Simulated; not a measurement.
# Phonon dispersion of Al

Aluminum (Al, space group Fm3̄m, No. 225), a = 4.012 Å. Frequencies computed with PBEsol from force constants that density-functional perturbation theory gave on 4 × 4 × 4 wavevectors (a plane-wave cutoff of 544 eV and 24 × 24 × 24 k-points), at the computed lattice constants. The density of states is smoothed a little.

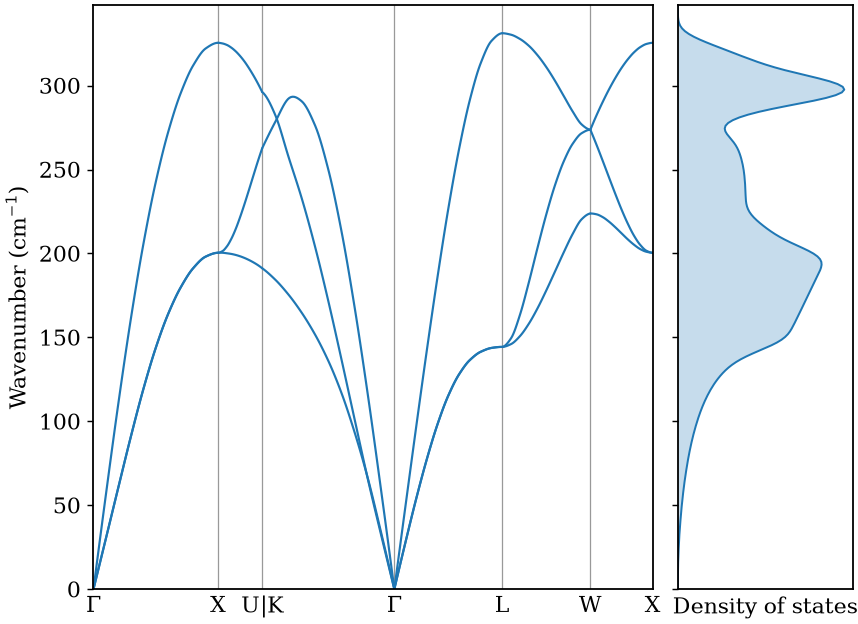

There is one atom in the primitive cell, so all three branches are acoustic. Half of the modes lie below 205 cm⁻¹. The slopes of the acoustic branches next to Γ give speeds of sound towards X of 3.6 km/s for the two transverse waves and 6.8 km/s for the longitudinal one. At 300 K the thermal energy kT corresponds to 209 cm⁻¹; the harmonic heat capacity then reaches 91 % of the classical 3R per mole of atoms.

| point | frequencies (cm⁻¹) |
| --- | --- |
| Γ | 0.0 (3×) |
| X | 200 (2×), 326 |
| U, K | 191, 263, 296 |
| L | 144 (2×), 331 |
| W | 224, 274 (2×) |

Measured cost: 83 s on 4 threads of Arm Neoverse V2, shared host (DFPT phonons, PBEsol, Al, 1 atom, k-mesh 24×24×24, cutoff 544.2 eV, q-mesh 4×4×4).
